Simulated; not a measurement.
# CH3AlFOSb: single points with varied inputs, part 2 of 2

Gaussian basis; the settings change from run to run. Earlier steps stand in the parts before.

### Step 7. SPW92/def2-SVP

Options: multiplicity 3, atoms shaken by 0.15 Å.

Input file in.yaml:

```yaml
crystal:
  periodic: [false, false, false]
  atoms:
    - {symbol: F, position_ang: [-1.407737, -1.135228, -0.291083]}
    - {symbol: Sb, position_ang: [0.710921, -1.711998, -0.783124]}
    - {symbol: O, position_ang: [0.997422, -0.408030, -1.473879]}
    - {symbol: C, position_ang: [0.576328, 0.764412, -0.531039]}
    - {symbol: Al, position_ang: [-0.587146, -0.197906, 0.926337]}
    - {symbol: H, position_ang: [0.274547, 1.401627, -0.824706]}
    - {symbol: H, position_ang: [1.267500, 1.116968, -0.057106]}
    - {symbol: H, position_ang: [-1.433068, -0.307221, 2.514826]}
basis:
  gaussian: {orbitals: def2-SVP}
magnetization: {spin_polarized: true, initial_magnetization: 2}
hamiltonian: {xc: {name: SPW92}}
output: {forces: true}
```

The run is started by

```
$ dft run in.yaml --threads 4 --pin off --events-out ev --progress --plain --max-ram 10444MiB
```

Standard output (excerpt; [...] marks lines left out):

```text
Functional definition: SPW92
  name "SPW92"
  cite "Dirac, Proc. Camb. Phil. Soc. 26, 376 (1930) doi:10.1017/S0305004100016108"
  cite "Slater, Phys. Rev. 81, 385 (1951) doi:10.1103/PhysRev.81.385"
  cite "Perdew & Wang, Phys. Rev. B 45, 13244 (1992) doi:10.1103/PhysRevB.45.13244"
[...]
1132 factors; their error is unknown
[...]
mean field -18884.63375829 eV, -693.9974901525 hartree, gradient 1.2e-5 eV, S^2 2.001127; 5 other end points of the search recorded, 0 dependent functions left out
[...]
reference -18884.63379446 eV, -693.9974914820 hartree; 32, 30 occupied and 69, 71 virtual orbitals, 1132 factors
Total energy: -18884.63379446 eV, -693.9974914820 hartree
Atom 0 at    -1.407737    -1.135228    -0.291083 Å, force    -2.000155     0.744272     0.256639 eV/Å
Atom 1 at     0.710921    -1.711998    -0.783124 Å, force    -3.628292   -33.076872    14.685654 eV/Å
Atom 2 at     0.997422    -0.408030    -1.473879 Å, force     5.269556    33.054010   -13.701579 eV/Å
Atom 3 at     0.576328     0.764412    -0.531039 Å, force     4.682089   -31.102413     7.627618 eV/Å
Atom 4 at    -0.587146    -0.197906     0.926337 Å, force    -1.287131     0.008626     1.077791 eV/Å
Atom 5 at     0.274547     1.401627    -0.824706 Å, force   -13.996387    26.593950   -14.370374 eV/Å
Atom 6 at     1.267500     1.116968    -0.057106 Å, force     9.985379     3.347337     5.744098 eV/Å
Atom 7 at    -1.433068    -0.307221     2.514826 Å, force     0.974941     0.431091    -1.319847 eV/Å
Dipole moment:     0.130000     0.486714     0.163717 e Å
```

Wall time 1.6 s (4 threads of Arm Neoverse V2, shared host).

Largest force 36.372 eV/Å, dipole 2.54 D, ⟨S²⟩ 2.001.

### Step 8. wB97X-V/def2-mTZVP

This run has atoms shaken by 0.08 Å, a point charge of 1.00 e beside it.

Input file in.yaml:

```yaml
crystal:
  periodic: [false, false, false]
  atoms:
    - {symbol: F, position_ang: [-1.547105, -1.270097, -0.253447]}
    - {symbol: Sb, position_ang: [0.551743, -2.030406, -0.613835]}
    - {symbol: O, position_ang: [0.818230, -0.195323, -1.240609]}
    - {symbol: C, position_ang: [0.575488, 0.829038, -0.342007]}
    - {symbol: Al, position_ang: [-0.512160, -0.182921, 0.897637]}
    - {symbol: H, position_ang: [0.009628, 1.583907, -0.777734]}
    - {symbol: H, position_ang: [1.468029, 1.360742, 0.148141]}
    - {symbol: H, position_ang: [-1.321235, -0.024127, 2.307233]}
basis:
  gaussian: {orbitals: def2-mTZVP, point_charges: [{charge: 1.00, position_ang: [4.074, -0.713, -0.345]}]}
hamiltonian: {xc: {name: wB97X-V}}
output: {forces: true}
```

Same command.

Standard output (excerpt; [...] marks lines left out):

```text
Functional definition: wB97X-V
  name "wB97X-V"
  cite "Mardirossian & Head-Gordon, Phys. Chem. Chem. Phys. 16, 9904 (2014) doi:10.1039/C3CP54374A"
  cite "Becke, J. Chem. Phys. 107, 8554 (1997) doi:10.1063/1.475007"
  cite "Vydrov & Van Voorhis, J. Chem. Phys. 133, 244103 (2010) doi:10.1063/1.3521275"
[...]
      + integral(e_c_pw_opposite_spin*poly(b97_u_opposite, cos0, cos1)) + vv10(b, c)
1248 factors; integrals over basis functions are off by at most 9.2e-4 eV
330 factors; integrals over basis functions are off by at most 6.6e-6 eV
[...]
mean field -18983.25238155 eV, -697.6216577114 hartree, gradient 6.7e-5 eV, S^2 0.000000; 0 other end points of the search recorded, 0 dependent functions left out
[...]
reference -18983.25237932 eV, -697.6216576294 hartree; 31, 31 occupied and 98, 98 virtual orbitals, 1248 factors
Total energy: -18983.25237932 eV, -697.6216576294 hartree
Atom 0 at    -1.547105    -1.270097    -0.253447 Å, force     1.137091     0.349205     0.287426 eV/Å
Atom 1 at     0.551743    -2.030406    -0.613835 Å, force    -0.713361    -0.850155    -0.110988 eV/Å
Atom 2 at     0.818230    -0.195323    -1.240609 Å, force     1.825529    -1.021468    -2.147488 eV/Å
Atom 3 at     0.575488     0.829038    -0.342007 Å, force     0.821860     0.988570     3.253582 eV/Å
Atom 4 at    -0.512160    -0.182921     0.897637 Å, force    -1.950003    -0.411806     1.698555 eV/Å
Atom 5 at     0.009628     1.583907    -0.777734 Å, force    -0.930006     1.637438    -1.259977 eV/Å
Atom 6 at     1.468029     1.360742     0.148141 Å, force    -0.540683    -0.829492    -0.988685 eV/Å
Atom 7 at    -1.321235    -0.024127     2.307233 Å, force     0.526664    -0.054991    -0.645184 eV/Å
Dipole moment:    -0.188988    -0.162416     0.259292 e Å
```

It took 7.5 s on 4 threads of Arm Neoverse V2, shared host; peak memory 0.45 GiB.

Largest force 3.498 eV/Å, dipole 1.73 D.

### Step 9. BLYP/def2-TZVPP

Set apart from the defaults: charge -1, multiplicity 2, a grid of angular degree 23, the search for lower states set to light.

Input file in.yaml:

```yaml
crystal:
  periodic: [false, false, false]
  atoms:
    - {symbol: F, position_ang: [-1.490577, -1.246006, -0.230450]}
    - {symbol: Sb, position_ang: [0.640107, -2.013469, -0.610807]}
    - {symbol: O, position_ang: [0.916492, -0.209619, -1.289011]}
    - {symbol: C, position_ang: [0.509562, 0.821401, -0.342035]}
    - {symbol: Al, position_ang: [-0.566861, -0.254788, 0.946029]}
    - {symbol: H, position_ang: [-0.047092, 1.576950, -0.908532]}
    - {symbol: H, position_ang: [1.410899, 1.313485, 0.040072]}
    - {symbol: H, position_ang: [-1.280328, -0.044954, 2.338835]}
basis:
  gaussian: {orbitals: def2-TZVPP, final_grid: {core_spheres: 8, valence_spheres: 7, degree: 23}}
total_charge: -1
magnetization: {spin_polarized: true, initial_magnetization: 1}
hamiltonian: {xc: {name: BLYP}}
scf: {lower_state_search: light}
```

Launched as before.

Standard output:

```text
Functional definition: BLYP
  name "BLYP"
  cite "Becke, Phys. Rev. A 38, 3098 (1988) doi:10.1103/PhysRevA.38.3098"
  cite "Lee, Yang & Parr, Phys. Rev. B 37, 785 (1988) doi:10.1103/PhysRevB.37.785"
  parameter beta = 0.0042
  parameter a = 0.04918
  parameter b = 0.132
  parameter c = 0.2533
  parameter d = 0.349
  exchange = b88_x(beta = beta)
  correlation = lyp_c(a = a, b = b, c = c, d = d)
1316 factors; their error is unknown
mean field evaluation 1: about -18981.6184 eV, gradient 3.3e1 eV
mean field evaluation 2: about -18954.2459 eV, gradient 8.3e1 eV
mean field evaluation 4: about -18986.5030 eV, gradient 6.8e0 eV
mean field evaluation 8: about -18986.6839 eV, gradient 1.2e-1 eV
mean field evaluation 16: about -18986.6641 eV, gradient 7.1e-4 eV
mean field -18986.66407042 eV, -697.7470349647 hartree, gradient 7.8e-5 eV, S^2 0.752209; 2 other end points of the search recorded, 0 dependent functions left out
reference -18986.66442755 eV, -697.7470480889 hartree; 32, 31 occupied and 195, 196 virtual orbitals, 1316 factors
Total energy: -18986.66442755 eV, -697.7470480889 hartree
```

Run time: 3.4 s. Hardware: 4 threads of Arm Neoverse V2, shared host; peak memory 0.39 GiB.

⟨S²⟩ 0.752.

### Step 10. wB97X-V/def2-SVPD

in.yaml: that of step 9 with these lines changed.

```diff
@@ -12,6 +12,4 @@
 basis:
-  gaussian: {orbitals: def2-TZVPP, final_grid: {core_spheres: 8, valence_spheres: 7, degree: 23}}
-total_charge: -1
-magnetization: {spin_polarized: true, initial_magnetization: 1}
-hamiltonian: {xc: {name: BLYP}}
-scf: {lower_state_search: light}
+  gaussian: {orbitals: def2-SVPD}
+hamiltonian: {xc: {name: wB97X-V}}
+output: {forces: true}
```

Launched as before.

Standard output (excerpt; [...] marks lines left out):

```text
Functional definition: wB97X-V
  name "wB97X-V"
  cite "Mardirossian & Head-Gordon, Phys. Chem. Chem. Phys. 16, 9904 (2014) doi:10.1039/C3CP54374A"
  cite "Becke, J. Chem. Phys. 107, 8554 (1997) doi:10.1063/1.475007"
  cite "Vydrov & Van Voorhis, J. Chem. Phys. 133, 244103 (2010) doi:10.1063/1.3521275"
[...]
      + integral(e_c_pw_opposite_spin*poly(b97_u_opposite, cos0, cos1)) + vv10(b, c)
1509 factors; integrals over basis functions are off by at most 8.9e-4 eV
496 factors; integrals over basis functions are off by at most 1.4e-5 eV
[...]
mean field -18975.20275407 eV, -697.3258393578 hartree, gradient 2.6e-5 eV, S^2 0.000000; 0 other end points of the search recorded, 0 dependent functions left out
[...]
reference -18975.20275163 eV, -697.3258392679 hartree; 31, 31 occupied and 115, 115 virtual orbitals, 1509 factors
Total energy: -18975.20275163 eV, -697.3258392679 hartree
Atom 0 at    -1.490577    -1.246006    -0.230450 Å, force    -0.348069    -0.185438    -0.291516 eV/Å
Atom 1 at     0.640107    -2.013469    -0.610807 Å, force     0.079728    -0.786068     0.184003 eV/Å
Atom 2 at     0.916492    -0.209619    -1.289011 Å, force     0.086168     0.491548    -0.255366 eV/Å
Atom 3 at     0.509562     0.821401    -0.342035 Å, force    -0.069039    -0.066962     0.058677 eV/Å
Atom 4 at    -0.566861    -0.254788     0.946029 Å, force     0.097910     0.231037     0.358212 eV/Å
Atom 5 at    -0.047092     1.576950    -0.908532 Å, force    -0.141184     0.197913    -0.135196 eV/Å
Atom 6 at     1.410899     1.313485     0.040072 Å, force     0.245784     0.138658     0.089617 eV/Å
Atom 7 at    -1.280328    -0.044954     2.338835 Å, force     0.048703    -0.020688    -0.008431 eV/Å
Dipole moment:     0.223011    -0.184791     0.250211 e Å
```

Run time: 8 s. Hardware: 4 threads of Arm Neoverse V2, shared host; peak memory 0.58 GiB.

Largest force 0.811 eV/Å, dipole 1.84 D.

### Step 11. All runs side by side

| level | charge | multiplicity | geometry | functions | energy (eV) | time |
| --- | --- | --- | --- | --- | --- | --- |
| wB97X/ANO-RCC-VTZP | 0 | 1 | relaxed | 234 | -188822.219 | 28 s |
| revPBE/def2-SVPD | 0 | 1 | shaken | 146 | -18970.586 | 4.9 s |
| revPBE0/def2-TZVPD | -1 | 2 | relaxed, point charge | 243 | -18998.078 | 13 s |
| B3LYP/def2-TZVPP | 0 | 1 | relaxed | 227 | -18991.106 | 8 s |
| r2SCAN/def2-TZVPD | 1 | 2 | relaxed | 243 | -18976.711 | 16 s |
| SPW92/def2-SVP | 0 | 3 | shaken | 101 | -18884.634 | 1.6 s |
| wB97X-V/def2-mTZVP | 0 | 1 | shaken, point charge | 129 | -18983.252 | 7.5 s |
| BLYP/def2-TZVPP | -1 | 2 | relaxed | 227 | -18986.664 | 3.4 s |
| wB97X-V/def2-SVPD | 0 | 1 | relaxed | 146 | -18975.203 | 8 s |

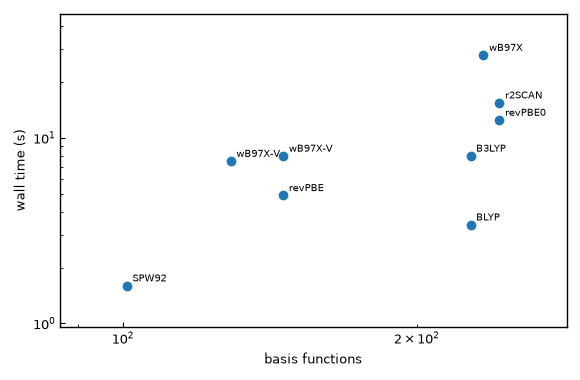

Wall time against the number of basis functions (shared host).

### Step 12. Summary of results

The summary covers parts 1 to 2.

| quantity | value |
| --- | --- |
| runs | 9 |
| quickest | SPW92/def2-SVP, 1.6 s |
| slowest | wB97X/ANO-RCC-VTZP, 28 s |
| spread of total energies, same state and geometry | 169847.0 eV |
| dipole, same state and geometry | 1.69 to 1.85 D |

**Reading.** Run time spans a factor of 18, from SPW92/def2-SVP to wB97X/ANO-RCC-VTZP. The jobs differ in tasks and options as well as level. Total energies at one charge and spin differ by 169847 eV between levels, so only differences within one level mean anything. Some of these runs are scalar-relativistic and others not, which shifts the totals of all-electron atoms past neon by several eV an atom and more; core potentials, where a basis has them, take the core out of the total altogether. At the PBE0-D4/def2-TZVP geometry and in the same state, the sound runs without point charges leave forces up to 0.81 eV/Å (wB97X-V/def2-SVPD). At that geometry and state the dipole changes by 9 % between the lowest and highest value.
